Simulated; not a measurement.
**Geometry relaxation, with input and output: MoSi$_{2}$**

- system: MoSi$_{2}$ (I4/mmm, 3 atoms in the cell)
- method: DFT PBE, scalar-relativistic, plane waves, PAW, no spin polarisation

The structure derives from an entry of the Crystallography Open Database. Figures and captions count atoms from 1; the log counts them from 0 in places.

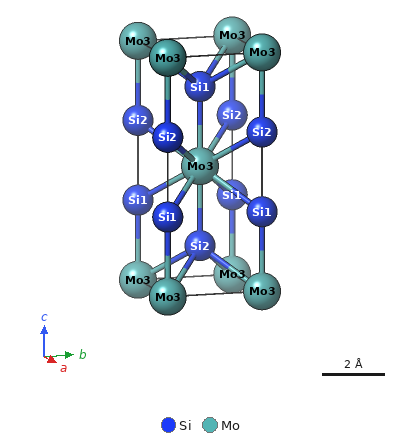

Figure 1. The input geometry (ball-and-stick view of the cell 2 times as large as that of the calculation, set on its symmetry axes, seen slightly off an axis; atoms are numbered from 1 in the order of the input). An atom can appear more than once, as a periodic image.

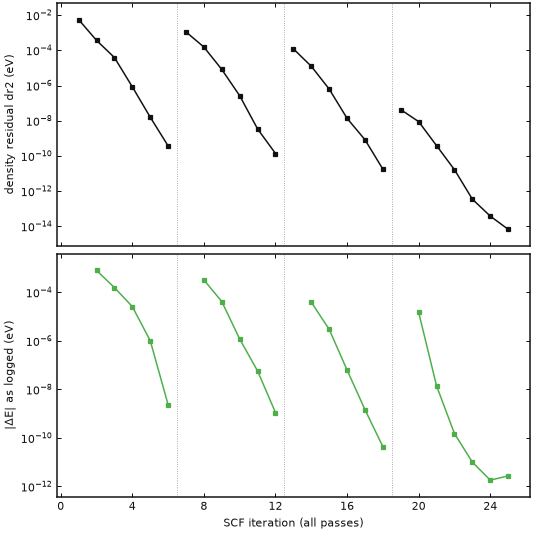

Figure 2. Convergence of the self-consistent field: density residual dr2 and size of the energy change against the SCF iteration. The dotted lines part the SCF passes of the relaxation: geometry steps, rejected trials and re-solves on a re-selected basis. The passes take 6, 6, 6 and 7 iterations.

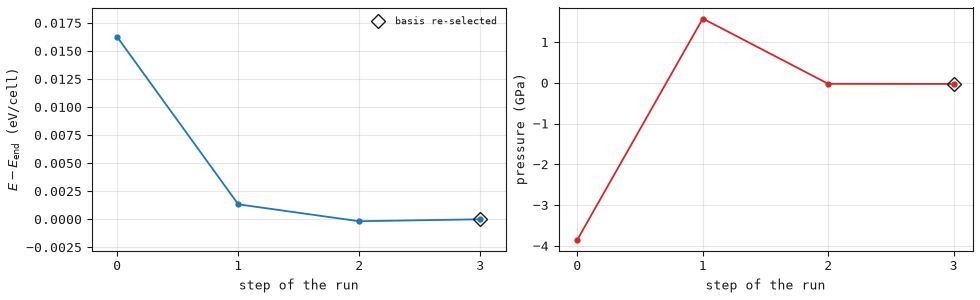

Figure 3. Progress of the relaxation, step by step (the first geometry is step 0 here and step 1 in the log).

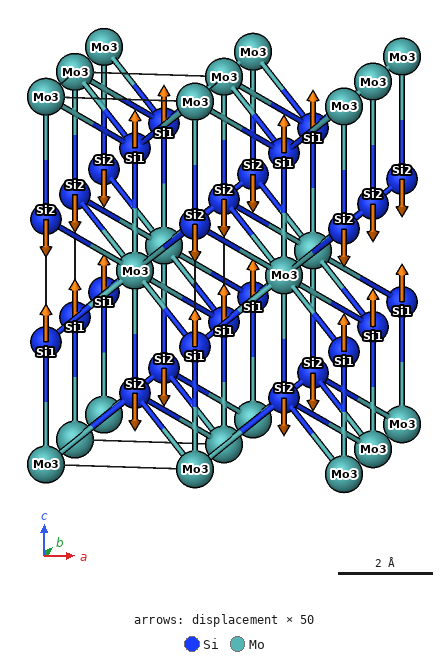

Figure 4. The starting structure with the displacements (without the part carried along by the change of the cell) as orange arrows, magnified 50 times (ball-and-stick view of the cell 2 times as large as that of the calculation, set on its symmetry axes, repeated 2 × 2 × 1, seen slightly off an axis). The energy falls by 16.4 meV per cell of the calculation in 2 geometry steps. The largest force component goes from 0.36 to 0.014 eV/Å. Pressure: −3.85 GPa at the start and −0.03 GPa at the end. The largest moves relative to the cell, 0.017 Å, are those of Si1 and Si2. Mo stays in place. The drawn cell changes as follows: a = b 3.232 → 3.218 Å (−0.4 %), c 7.939 → 7.869 Å (−0.9 %); the volume changes by −1.7 %. Among the contacts that change: Si1–Mo3 2.642 → 2.619 Å. The space group stays I4/mmm (No. 139). A last SCF at the same geometry on a re-selected plane-wave basis shifts the energy by +0.2 meV per cell of the calculation. (Atoms are counted from 1 in the order of the input.)

The input and output of the run follow.

The input
```yaml
crystal:
  lattice:
    - [-1.6159236419, 1.6159236419, 3.9696174214]
    - [1.6159236419, -1.6159236419, 3.9696174214]
    - [1.6159236419, 1.6159236419, -3.9696174214]
  atoms:
    - { symbol: Si, position: [0.333, 0.333, 0.0] }
    - { symbol: Si, position: [0.667, 0.667, 0.0] }
    - { symbol: Mo, position: [0.0, 0.0, 0.0] }
basis:
  ecutwfc: 420
  ecutrho_ratio: 4
kpoints:
  mp_grid: { grid: [8, 8, 8] }
hamiltonian:
  xc: pbe
scf:
  occupations: { method: gaussian, width: 0.05 }
output:
  forces: true
  stress: true
  eigenvalues: true
relax:
  f_tol: 0.03
  max_steps: 60
  cell: { stress_tol: 0.3 }
```

Run as:
```bash
dft run input.yaml --threads 4 --pin off --max-ram 7168MiB --backend cpu --events-out ev --progress --plain --runs-dir out
```

Log
```
basis.fft_grid_basis auto: the FFT boxes are laid along the combinations [[1, 0, 1], [0, 1, 1], [0, 0, 1]] of the cell's own vectors, 3.232, 3.232 and 4.580 Å long. The dense box has 24×24×32 points. Along the cell's own vectors, as sized, it would have 32×32×32, 1.78 times as many. Of the 16 symmetry operations that the crystal satisfies within crystal.symmetry.tolerance (time reversal apart; of a slab, those that keep its plane) the dense box along the cell's own vectors carries 16, and the one as laid loses 12 of those. basis.fft_grid_basis: typed keeps the cell's own vectors: state it where this run's energies or levels are differenced outside the engine with another run's, or held beside a run that keeps those vectors.
Engine: dft, aarch64-unknown-linux-gnu
Pseudopotentials: kind: paw
Pseudopotential: Si, paw, valence charge 4, recommended cutoff 420 eV (normal), Si.paw
Pseudopotential: Mo, paw, valence charge 14, recommended cutoff 420 eV (normal), Mo.paw
Functional definition: PBE
  parameter kappa = 0.804
  parameter beta = 0.06672455060314922
  exchange = pbe_x(kappa = kappa, mu = beta*pi^2/3)
  correlation = pbe_c(beta = beta)
Crystal: 3 atoms, lattice volume = 41.462 Å³
Basis set: ecut = 420 eV, 833 PW (Γ), FFT grids on a1+a3, a2+a3, a3, exchange–correlation on 48×48×64 points (8 copies of the dense FFT grid, shifted against one another)
Bands: 15, of which v1, the nominal top of the filled ones, is band 11 counted from 1 (10 counted from 0)
Symmetry: 16 space group operations
Space group: I4/mmm (ITA 139), of the structure as read, at distance tolerance 3.5e-5 Å
k-points: 59 of 512
Non-local potential: Si, projectors of the file, l = 0: 2, l = 1: 2, l = 2: 2
Non-local potential: Mo, projectors of the file, l = 0: 3, l = 1: 2, l = 2: 2, l = 3: 1
PAW form: soft (Blöchl's): semilocal exchange-correlation on the pseudo side does not see the compensation charge
PAW one-centre angular grid: Si, 110 points (default); XC on 64 Gauss nodes
PAW one-centre angular grid: Mo, 590 points (default); XC on 64 Gauss nodes
Initial density: superposition of atomic densities (neutral atoms: chi_scale 0, normalization atom), corrected by the library's trained network
Initial wavefunctions: pseudopotential atomic-orbital guess
Functional: x = pbe(κ = 0.804, μ = 0.2195149727645171), c = pbe(β = 0.06672455060314922)
SCF iter   1: F=—  HF=-6229.112781 eV  |F-HF|=—  |Δ(HF+E_count)|=         —  Δρ=3.94e-3  dr2=5.57e-3  ethr=1.77e-3  ⟨swp⟩=5.4  Hψ=5029  notcnv=0
preconditioner: auto → none  [insulator: Δε(μ)=0.158 eV  Ē_g=7.525 eV  σ=0.050 eV  W_gap=0.75  n_scr=10 (ndim 8)  ℏωp=21.6 eV  f_vac=0.000  D(μ)=0.28/eV (n_scr^D=0)  ε∞_Penn≈9.2]
SCF iter   2: F=—  HF=-6229.111974 eV  |F-HF|=—  |Δ(HF+E_count)|=   8.07e-4  Δρ=1.63e-3  dr2=3.68e-4  ethr=2.53e-5  ⟨swp⟩=2.2  Hψ=1807  notcnv=0
SCF iter   3: F=—  HF=-6229.112132 eV  |F-HF|=—  |Δ(HF+E_count)|=   1.58e-4  Δρ=5.93e-4  dr2=3.90e-5  ethr=1.67e-6  ⟨swp⟩=2.1  Hψ=1195  notcnv=0
SCF iter   4: F=—  HF=-6229.112158 eV  |F-HF|=—  |Δ(HF+E_count)|=   2.60e-5  Δρ=8.97e-5  dr2=8.45e-7  ethr=1.77e-7  ⟨swp⟩=2.0  Hψ=1400  notcnv=0
iter 5 did not close the SCF: its close was put off for the readings that it lacked (scf_convergence_deferred on its scf_iter line)
SCF iter   5: F=-6229.112159 eV  HF=-6229.112159 eV  |F-HF|=6.21e-9  |Δ(HF+E_count)|=   1.03e-6  Δρ=7.61e-6  dr2=1.60e-8  ethr=3.84e-9  ⟨swp⟩=2.4  Hψ=1546  notcnv=0
SCF iter   6: F=-6229.112159 eV  HF=-6229.112159 eV  |F-HF|=3.10e-10  |Δ(HF+E_count)|=   2.35e-9  Δρ=1.96e-6  dr2=3.71e-10  ethr=7.28e-11  ⟨swp⟩=2.2  Hψ=2888  notcnv=0
SCF 1 converged in 6 iterations: F = -6229.112159 eV  dr2 = 3.71e-10
  greatest PAW one-centre occupation: 0.998 electrons in one spin orbital (limit 2), on the Mo atom at site 2 (counted from 0), in its partial waves of l = 0
relax step   1: F+E_penalty+E_count = -6229.11215936 eV  Δ(F+E_penalty+E_count) = +0.000e0 eV  max|allowed force component| = 3.624e-1 eV/Å  Δτ_max = 0.0000 Å  P = -3.847 GPa  Ω = 41.462 Å³  (6 SCF iters, dr2 threshold 1.00e-7 eV, accepted)
Crystal: 3 atoms, lattice volume = 40.443 Å³
Basis set: ecut = 420 eV, 793 PW (Γ), FFT grids on a1+a3, a2+a3, a3, exchange–correlation on 48×48×64 points (8 copies of the dense FFT grid, shifted against one another)
Initial density: handed on by an earlier stage of this run
Initial wavefunctions: those handed on with the density
iter 1 solved again at ethr=5.10e-6 eV; its pass at ethr=3.10e-3 eV (dr2=1.12e-3 eV) is discarded
SCF iter   1: F=—  HF=-6229.127447 eV  |F-HF|=—  |Δ(HF+E_count)|=         —  Δρ=1.90e-3  dr2=1.11e-3  ethr=5.10e-6  ⟨swp⟩=1.4  Hψ=5587  notcnv=0
preconditioner: auto → none  [insulator: Δε(μ)=0.255 eV  Ē_g=7.701 eV  σ=0.050 eV  W_gap=0.75  n_scr=10 (ndim 8)  ℏωp=21.8 eV  f_vac=0.000  D(μ)=0.28/eV (n_scr^D=0)  ε∞_Penn≈9.0]
SCF iter   2: F=—  HF=-6229.127122 eV  |F-HF|=—  |Δ(HF+E_count)|=   3.25e-4  Δρ=8.21e-4  dr2=1.53e-4  ethr=5.06e-6  ⟨swp⟩=2.4  Hψ=1216  notcnv=0
SCF iter   3: F=—  HF=-6229.127080 eV  |F-HF|=—  |Δ(HF+E_count)|=   4.19e-5  Δρ=1.72e-4  dr2=8.16e-6  ethr=6.96e-7  ⟨swp⟩=2.3  Hψ=1403  notcnv=0
iter 4 did not close the SCF: its close was put off for the readings that it lacked (scf_convergence_deferred on its scf_iter line)
SCF iter   4: F=-6229.127079 eV  HF=-6229.127079 eV  |F-HF|=1.93e-8  |Δ(HF+E_count)|=   1.19e-6  Δρ=3.84e-5  dr2=2.62e-7  ethr=3.71e-8  ⟨swp⟩=2.0  Hψ=1236  notcnv=0
iter 5 did not close the SCF: its close was put off for the readings that it lacked (scf_convergence_deferred on its scf_iter line)
SCF iter   5: F=-6229.127079 eV  HF=-6229.127079 eV  |F-HF|=2.22e-10  |Δ(HF+E_count)|=   5.74e-8  Δρ=4.24e-6  dr2=3.40e-9  ethr=1.19e-9  ⟨swp⟩=2.5  Hψ=1371  notcnv=0
SCF iter   6: F=-6229.127079 eV  HF=-6229.127079 eV  |F-HF|=4.00e-11  |Δ(HF+E_count)|=   1.11e-9  Δρ=8.41e-7  dr2=1.37e-10  ethr=1.55e-11  ⟨swp⟩=1.3  Hψ=2555  notcnv=0
SCF 2 converged in 6 iterations: F = -6229.127079 eV  dr2 = 1.37e-10
relax step   2: F+E_penalty+E_count = -6229.12707907 eV  Δ(F+E_penalty+E_count) = -1.492e-2 eV  max|allowed force component| = 2.729e-2 eV/Å  Δτ_max = 0.0181 Å  P = +1.579 GPa  Ω = 40.443 Å³  energy of the carried Pulay correction = +2.439e-4 eV  (6 SCF iters, dr2 threshold 3.00e-7 eV, accepted)
Crystal: 3 atoms, lattice volume = 40.741 Å³
iter 1 solved again at ethr=5.54e-7 eV; its pass at ethr=3.10e-3 eV (dr2=1.22e-4 eV) is discarded
SCF iter   1: F=—  HF=-6229.128628 eV  |F-HF|=—  |Δ(HF+E_count)|=         —  Δρ=4.95e-4  dr2=1.21e-4  ethr=5.54e-7  ⟨swp⟩=2.0  Hψ=5408  notcnv=0
preconditioner: auto → none  [insulator: Δε(μ)=0.253 eV  Ē_g=7.646 eV  σ=0.050 eV  W_gap=0.75  n_scr=10 (ndim 8)  ℏωp=21.8 eV  f_vac=0.000  D(μ)=0.28/eV (n_scr^D=0)  ε∞_Penn≈9.1]
SCF iter   2: F=—  HF=-6229.128589 eV  |F-HF|=—  |Δ(HF+E_count)|=   3.93e-5  Δρ=2.06e-4  dr2=1.24e-5  ethr=5.52e-7  ⟨swp⟩=2.3  Hψ=1166  notcnv=0
SCF iter   3: F=—  HF=-6229.128586 eV  |F-HF|=—  |Δ(HF+E_count)|=   2.99e-6  Δρ=3.86e-5  dr2=6.27e-7  ethr=5.63e-8  ⟨swp⟩=2.2  Hψ=1173  notcnv=0
iter 4 did not close the SCF: its close was put off for the readings that it lacked (scf_convergence_deferred on its scf_iter line)
SCF iter   4: F=-6229.128586 eV  HF=-6229.128586 eV  |F-HF|=3.12e-9  |Δ(HF+E_count)|=   6.27e-8  Δρ=7.02e-6  dr2=1.36e-8  ethr=2.85e-9  ⟨swp⟩=2.4  Hψ=1272  notcnv=0
iter 5 did not close the SCF: its close was put off for the readings that it lacked (scf_convergence_deferred on its scf_iter line)
SCF iter   5: F=-6229.128586 eV  HF=-6229.128586 eV  |F-HF|=3.18e-10  |Δ(HF+E_count)|=   1.46e-9  Δρ=1.72e-6  dr2=8.29e-10  ethr=6.19e-11  ⟨swp⟩=2.0  Hψ=1276  notcnv=0
SCF iter   6: F=-6229.128586 eV  HF=-6229.128586 eV  |F-HF|=5.46e-12  |Δ(HF+E_count)|=  4.37e-11  Δρ=4.08e-7  dr2=1.76e-11  ethr=3.77e-12  ⟨swp⟩=1.2  Hψ=2435  notcnv=0
SCF 3 converged in 6 iterations: F = -6229.128586 eV  dr2 = 1.76e-11
relax step   3: F+E_penalty+E_count = -6229.12858608 eV  Δ(F+E_penalty+E_count) = -1.507e-3 eV  max|allowed force component| = 1.419e-2 eV/Å  Δτ_max = 0.0011 Å  P = -0.023 GPa  Ω = 40.741 Å³  energy of the carried Pulay correction = +1.718e-4 eV  (6 SCF iters, dr2 threshold 3.00e-7 eV, accepted)
Initial wavefunctions: pseudopotential atomic-orbital guess (no wavefunctions were taken with the density)
iter 1 solved again at ethr=2.68e-8 eV; its pass at ethr=3.10e-3 eV (dr2=5.89e-6 eV) is discarded
SCF iter   1: F=—  HF=-6229.128427 eV  |F-HF|=—  |Δ(HF+E_count)|=         —  Δρ=2.78e-5  dr2=4.24e-8  ethr=2.68e-8  ⟨swp⟩=3.1  Hψ=7620  notcnv=0
preconditioner: auto → none  [insulator: Δε(μ)=0.253 eV  Ē_g=7.648 eV  σ=0.050 eV  W_gap=0.75  n_scr=10 (ndim 8)  ℏωp=21.8 eV  f_vac=0.000  D(μ)=0.28/eV (n_scr^D=0)  ε∞_Penn≈9.1]
SCF iter   2: F=—  HF=-6229.128412 eV  |F-HF|=—  |Δ(HF+E_count)|=   1.49e-5  Δρ=1.35e-5  dr2=8.85e-9  ethr=1.93e-10  ⟨swp⟩=2.6  Hψ=1570  notcnv=0
iter 3 did not close the SCF: its close was put off for the readings that it lacked (scf_convergence_deferred on its scf_iter line)
SCF iter   3: F=-6229.128412 eV  HF=-6229.128412 eV  |F-HF|=5.00e-11  |Δ(HF+E_count)|=   1.39e-8  Δρ=1.41e-6  dr2=3.80e-10  ethr=4.02e-11  ⟨swp⟩=2.2  Hψ=1495  notcnv=0
iter 4 did not close the SCF: its close was put off for the readings that it lacked (scf_convergence_deferred on its scf_iter line)
SCF iter   4: F=-6229.128412 eV  HF=-6229.128412 eV  |F-HF|=3.64e-12  |Δ(HF+E_count)|=  1.50e-10  Δρ=3.33e-7  dr2=1.64e-11  ethr=1.73e-12  ⟨swp⟩=2.9  Hψ=1515  notcnv=0
iter 5 did not close the SCF: its close was put off for the readings that it lacked (scf_convergence_deferred on its scf_iter line)
SCF iter   5: F=-6229.128412 eV  HF=-6229.128412 eV  |F-HF|=9.09e-13  |Δ(HF+E_count)|=  1.00e-11  Δρ=3.19e-8  dr2=3.47e-13  ethr=1.00e-12  ⟨swp⟩=1.0  Hψ=885  notcnv=0
iter 6 did not close the SCF: its close was put off for the readings that it lacked (scf_convergence_deferred on its scf_iter line)
SCF iter   6: F=-6229.128412 eV  HF=-6229.128412 eV  |F-HF|=2.73e-12  |Δ(HF+E_count)|=  1.82e-12  Δρ=9.15e-9  dr2=3.79e-14  ethr=1.00e-12  ⟨swp⟩=1.0  Hψ=885  notcnv=0
SCF iter   7: F=-6229.128412 eV  HF=-6229.128412 eV  |F-HF|=9.09e-13  |Δ(HF+E_count)|=  2.73e-12  Δρ=3.14e-9  dr2=6.74e-15  ethr=1.00e-12  ⟨swp⟩=1.0  Hψ=2006  notcnv=0
SCF 4 converged in 7 iterations: F = -6229.128412 eV  dr2 = 6.74e-15
relax step   4: F+E_penalty+E_count = -6229.12841188 eV  Δ(F+E_penalty+E_count) = +1.742e-4 eV  max|allowed force component| = 1.419e-2 eV/Å  Δτ_max = 0.0000 Å  P = -0.026 GPa  Ω = 40.741 Å³  stress off target by 6.31e-2 GPa  SCF on the basis re-selected at this cell (its energy is not comparable with the rows above)  (7 SCF iters)
basis re-selected at this cell: Δ(F+E_penalty+E_count) = +1.742e-4 eV, ΔP = -0.004 GPa vs the last step (what re-selecting the basis moved, of the pressure what is left beyond the Pulay correction that the steps carried, after the strain that the cell walked since its last selection, with what the two solves' SCF thresholds leave and, on support functions, any second-order correction that the steps lacked; it is no measure of the basis error at this ecutwfc). This SCF's stress stands 6.31e-2 GPa from its target on what of the cell is left free (relax.cell.stress_tol is 3.00e-1 GPa) and its largest allowed force component is 1.42e-2 eV/Å (relax.f_tol is 3.00e-2 eV/Å): within both
SCF converged after 7 iterations
Free energy (F): -6229.128412 eV
Harris-Foulkes:  -6229.128412 eV  (|F-HF|=9.09e-13)
Internal energy: -6229.128061 eV  (E = F + TS)
E sigma→0 (E₀):  -6229.128236 eV
Entropy (-TS):   -0.000351 eV (-0.117 meV/atom)
Fermi energy:    15.704870 eV
--- Per-component energies (eV) ---
  E_band       = -51.178821
  E_kinetic    = 530.211110
  E_local      = -1158.083214  (includes V_loc(G=0)·N_el)
  E_nonlocal   = 192.516542
  E_hartree    = 430.672323
  E_xc         = -298.077201
  E_vxc        = -328.297374  (∫ρ·V_xc dr)
  E_paw        = -4226.712149  (= ΣΔE_a)
  E_vpaw       = -148.870573  (= ΣTr[D̂ρ^β])
  E_aug_tail   = 0.000040  (compensation charges beyond the density's cutoff)
  E_ewald      = -1699.655513
  E_smearing   = -0.000351  (= −TS)
  E_closure    = -0.000000  (closes the sum)
  Σ components = -6229.128412   (vs F -6229.128412, Δ=0.00e0)
--- Forces (eV/Å), atoms counted from 1 ---
  atom   1  Si     0.00000000    -0.00000000     0.01419368
  atom   2  Si    -0.00000000    -0.00000000    -0.01419368
  atom   3  Mo     0.00000000     0.00000000    -0.00000000
  max |Σ_I F_I| component: 3.47e-17 eV/Å
--- Stress (GPa, compression-positive) ---
       -0.063145      -0.000000      -0.000000
       -0.000000      -0.063145      -0.000000
       -0.000000       0.000000       0.046953
  P = ⅓ Tr σ = -0.0264 GPa (-0.264 kbar)
--- Band table (eV; the first three rows and the last of 59) ---
  k-point 0: bands = ["-44.9915", "-19.1350", "-19.0611", "-19.0611", "2.4203", "9.4363", "12.3273", "12.7551", "13.1538", "13.1538", "16.0962", "18.8076", "18.9854", "19.2045", "19.2045"]
  k-point 1: bands = ["-44.9865", "-19.1280", "-19.0956", "-19.0911", "2.8922", "9.8324", "11.3115", "12.1514", "12.8851", "14.2403", "14.6123", "17.9500", "18.9992", "19.3890", "19.4325"]
  k-point 2: bands = ["-44.9746", "-19.1726", "-19.1630", "-19.1118", "4.1948", "10.2805", "10.5749", "10.6028", "13.0155", "13.3274", "14.1444", "18.5089", "19.0523", "19.3529", "19.3816"]
  k-point 58: bands = ["-44.9909", "-19.1576", "-19.0627", "-19.0627", "4.2966", "5.7086", "12.2876", "13.5902", "15.1733", "15.1733", "15.2520", "15.2520", "16.2275", "20.4473", "20.7273"]
--- Relaxed structure (3 steps of the walk, 3 accepted, 1 SCFs on fresh bases) ---
  F+E_penalty+E_count = -6229.12841188 eV   max|allowed force component| = 1.419e-2 eV/Å   (the final SCF, on the basis selected at the relaxed cell)
  cell:  # Å, volume = 40.7414 Å³
    - [-1.6089335961642317, 1.6089335961642317, 3.934596650743648]
    - [1.6089335961642317, -1.6089335961642317, 3.934596650743648]
    - [1.6089335961642317, 1.6089335961642317, -3.934596650743648]
  atoms:
    - { symbol: Si, position: [0.33513682710354675, 0.33513682710354675, -1.73511553229643e-33] }
    - { symbol: Si, position: [0.664863172896453, 0.664863172896453, -1.878005831343811e-33] }
    - { symbol: Mo, position: [-1.4566672232484377e-19, -1.4566672232484081e-19, 2.9256061597096206e-33] }
```

Trajectory as extended XYZ (Å, eV, eV/Å), 4 frames, from step=1 to step=4
```
3
Lattice="-1.6159 1.6159 3.9696 1.6159 -1.6159 3.9696 1.6159 1.6159 -3.9696" Properties=species:S:1:pos:R:3:forces:R:3 step=1 energy=-6229.11216 pressure_GPa=-3.85
Si    0.0000    0.0000    2.6438    0.0000   0.0000   0.3624
Si    0.0000    0.0000    5.2955    0.0000   0.0000  -0.3624
Mo    0.0000    0.0000    0.0000    0.0000   0.0000   0.0000
3
Lattice="-1.6058 1.6058 3.9212 1.6058 -1.6058 3.9212 1.6058 1.6058 -3.9212" Properties=species:S:1:pos:R:3:forces:R:3 step=2 energy=-6229.12708 pressure_GPa=1.58
Si    0.0000    0.0000    2.6294    0.0000   0.0000  -0.0273
Si    0.0000    0.0000    5.2130    0.0000   0.0000   0.0273
Mo    0.0000    0.0000    0.0000    0.0000   0.0000   0.0000
3
Lattice="-1.6089 1.6089 3.9346 1.6089 -1.6089 3.9346 1.6089 1.6089 -3.9346" Properties=species:S:1:pos:R:3:forces:R:3 step=3 energy=-6229.12859 pressure_GPa=-0.02
Si    0.0000    0.0000    2.6373    0.0000   0.0000   0.0142
Si    0.0000    0.0000    5.2319    0.0000   0.0000  -0.0142
Mo    0.0000    0.0000    0.0000    0.0000   0.0000   0.0000
3
Lattice="-1.6089 1.6089 3.9346 1.6089 -1.6089 3.9346 1.6089 1.6089 -3.9346" Properties=species:S:1:pos:R:3:forces:R:3 step=4 energy=-6229.12841 pressure_GPa=-0.03
Si    0.0000    0.0000    2.6373    0.0000   0.0000   0.0142
Si    0.0000    0.0000    5.2319    0.0000   0.0000  -0.0142
Mo    0.0000    0.0000    0.0000    0.0000   0.0000   0.0000
```

Summary

```csv
quantity,value
outcome,converged
space group (tolerance 0.01 Å),I4/mmm (139)
electrons treated,22
free energy,−6229.1284 eV
Fermi energy,15.705 eV
gap on the k-point mesh,none (metallic)
pressure,−0.03 GPa
final volume,40.74 Å³
largest force (length of the vector) at the end,0.014 eV/Å
final cell,"a = 4.545 Å, b = 4.545 Å, c = 4.545 Å, α = 138.54°, β = 138.54°, γ = 60.08°"
hardware,"4 threads of Arm Neoverse V2, 24 GiB of memory available, shared host"
wall time,2.3 s (CPU time 8 s)
peak memory,0.36 GiB
```
